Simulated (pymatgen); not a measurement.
# Diffraction lines of TiSi₂

TiSi₂ is orthorhombic, space group Fddd (No. 70). The X-ray powder pattern was calculated from the crystal structure from 2° to 30° for Mo Kα₁ radiation (0.7093 Å) (kinematic theory, neutral, spherical atoms, the atoms at rest). Lines under 0.5 % of the strongest are left out.

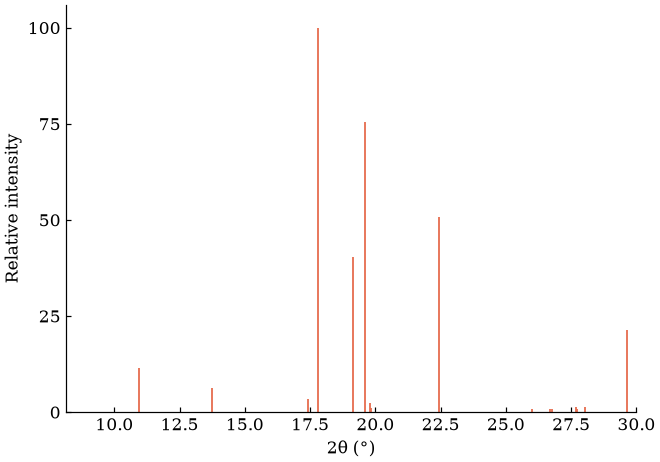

**Which spacing of lattice planes gives the strongest line?** d = λ / (2 sin θ) = 0.7093 / (2 × sin 8.900°) = 2.292 Å; the planes are (131).

**Where would the line at 22.42° stand with Cu Kα radiation (1.54184 Å)?** The spacing stays at 1.824 Å, so sin θ = 1.54184 / (2 × 1.824) = 0.4227 and 2θ = 50.0°.

Measured cost: 2.2 s on 1 thread of Arm Neoverse N1, shared host (pymatgen, X-ray powder pattern, TiSi2).
